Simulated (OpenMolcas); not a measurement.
Multiconfigurational calculation for V⁴⁺

System: V⁴⁺, among 4 point charges of −1 e at 1.59 Å, tetrahedron (Td), whose field is part of the energies.
Method: state-averaged SS-CASPT2, IPEA shift 0.25, imaginary shift 0.1 hartree, closed shells 3s 3p correlated, active space 1 electron in the shell 3d, basis ANO-RCC-VDZP, DKH2 scalar Hamiltonian, spin-orbit coupling by RASSI with atomic mean-field integrals (OpenMolcas).

## Key numbers

| quantity | value |
| --- | --- |
| outcome | converged |
| energy of the lowest spin-free term | −950.21438 hartree |
| energy of the lowest spin-orbit level | −950.21454 hartree |
| CASPT2 correlation energy | −0.1935 hartree |
| largest spread among components of a term | 98.6 cm⁻¹ |
| lowest reference weight | 0.966 |
| hardware | 1 thread of Arm Neoverse V2, 24 GiB of memory available, shared host |

## Notes

The components of ²T2, which symmetry makes degenerate, are split by 99 cm⁻¹ in CASPT2. This is an artefact; the levels of such states rest on averages and are uncertain by about as much. Limits: point charges lack covalency, field too small at true ligand charges.

## The input
```
&GATEWAY
Coord
1

V 0.0 0.0 0.0
Basis=ANO-RCC-VDZP
Group=NoSym
NoMove
AngMom=0.0 0.0 0.0
AMFI
XField
4 Angstrom 0
0.917987 0.917987 0.917987 -1.000000
0.917987 -0.917987 -0.917987 -1.000000
-0.917987 0.917987 -0.917987 -1.000000
-0.917987 -0.917987 0.917987 -1.000000
&SEWARD
&RASSCF
FileOrb=start.orb
Symmetry=1
Spin=2
nActEl=1 0 0
Inactive=9
Ras2=5
CIRoot=5 5 1
SDav=5
CIMx=300
Iter=120 100
PrWF=0.3
OrbListing=Nothing
MaxOrb=0
>>> COPY $Project.JobIph JOB001
&RASSI
NrOfJobIphs=1 5
1 2 3 4 5
IphNames
JOB001
EJob
SpinOrbit
DIPRint=1.0
SOCoupling=1000.0
Subsets=2
Property=9
'ANGMOM' 1 'ANGMOM' 2 'ANGMOM' 3 'MLTPL  1' 1 'MLTPL  1' 2 'MLTPL  1' 3
'AMFI' 1 'AMFI' 2 'AMFI' 3
SOProperty=3
'ANGMOM' 1 'ANGMOM' 2 'ANGMOM' 3
>>> COPY JOB001 $Project.JobIph
&CASPT2
Multistate=5 1 2 3 4 5
NoMult
Frozen=5
IPEA=0.25
Imaginary=0.1
MaxIter=60
WThr=0.0 0.3 0.05
PrWF=0.5
NoMix
```

The file start.orb holds starting orbitals from an earlier step. A driver script formed the levels outside the program, from RASSI's spin-orbit matrix and the CASPT2 energies (for multi-state variants, the effective Hamiltonian), averaged over the components of each term or state. The log and the time are those of the CASPT2 step.

Run as:
```bash
OMP_NUM_THREADS=1 MOLCAS_MEM=1689 MOLCAS_PROJECT=a pymolcas a.inp > a.log  # once for each step of the input, in one work folder
```

## The program's output (extracts)
```
--- CASPT2 ---
Orbital specifications:
      -----------------------

      Symmetry species                           1
                                                 a
      Frozen orbitals                            5
      Inactive orbitals                          4
      Active orbitals                            5
      Secondary orbitals                        20
      Deleted orbitals                           0
      Number of basis functions                 34
Type of calculation                        SS-CASPT2
      Fock operator                              state-specific
      IPEA shift                                 0.25
      Real shift                                 0.00
      Imaginary shift                            0.10
      The input orbitals will be transformed to quasi-canonical
Reference energy:        -950.0208378132
      E2 (Non-variational):      -0.1934393898
      Shift correction:          -0.0000667681
      E2 (Variational):          -0.1935061579
      Total energy:            -950.2143439712
      Residual norm:              0.0000002742
      Reference weight:           0.96627
      Contributions to the CASPT2 correlation energy
      Active & Virtual Only:          0.0000000000
      One Inactive Excited:          -0.0366395372
      Two Inactive Excited:          -0.1567998526
Reference energy:        -950.0208378132
      E2 (Non-variational):      -0.1935206342
      Shift correction:          -0.0000669328
      E2 (Variational):          -0.1935875670
      Total energy:            -950.2144253802
      Residual norm:              0.0000002783
      Reference weight:           0.96623
      Contributions to the CASPT2 correlation energy
      Active & Virtual Only:          0.0000000000
      One Inactive Excited:          -0.0367234247
      Two Inactive Excited:          -0.1567972095
::    CASPT2 Root  1     Total energy:   -950.21434397
::    CASPT2 Root  2     Total energy:   -950.21442538
::    CASPT2 Root  3     Total energy:   -950.20259438
::    CASPT2 Root  4     Total energy:   -950.20304369
::    CASPT2 Root  5     Total energy:   -950.20304371
```

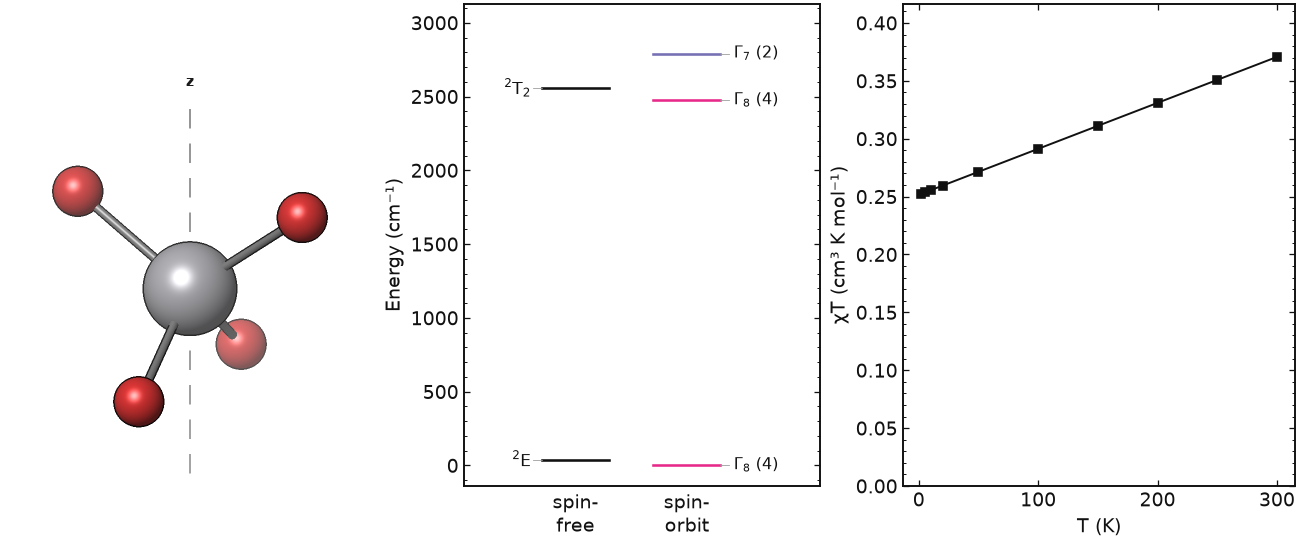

Figure 1. V⁴⁺ (3d) among 4 point charges of −1 e at 1.59 Å, arranged as: tetrahedron (Td), with its levels and susceptibility. Labels give the representation in O, Td, D4 or D3 as the site allows (double group for half-integer spin) where it could be assigned and, in brackets, the degeneracy; spin-free states, where drawn, share the zero of the spin-orbit levels. Powder susceptibility by Van Vleck's formula. The ground level is Γ₈, 4-fold degenerate, 100 % from states of spin multiplicity 2. The next level lies at 2,470 cm⁻¹ (Γ₈). The lowest spin-free state is ²E, from the free-ion D term; of the same spin there follows at 2,520 cm⁻¹ (²T₂) above it. A ligand-field fit to the spin-free states gives |10Dq| = 2,520 cm⁻¹. χT is 0.252 cm³ K mol⁻¹ at 2 K and 0.371 at 300 K, an effective moment of 1.72 μB.

The OpenMolcas run behind this took 0.47 s of wall time on one thread of Arm Neoverse V2. The machine was shared with other jobs.
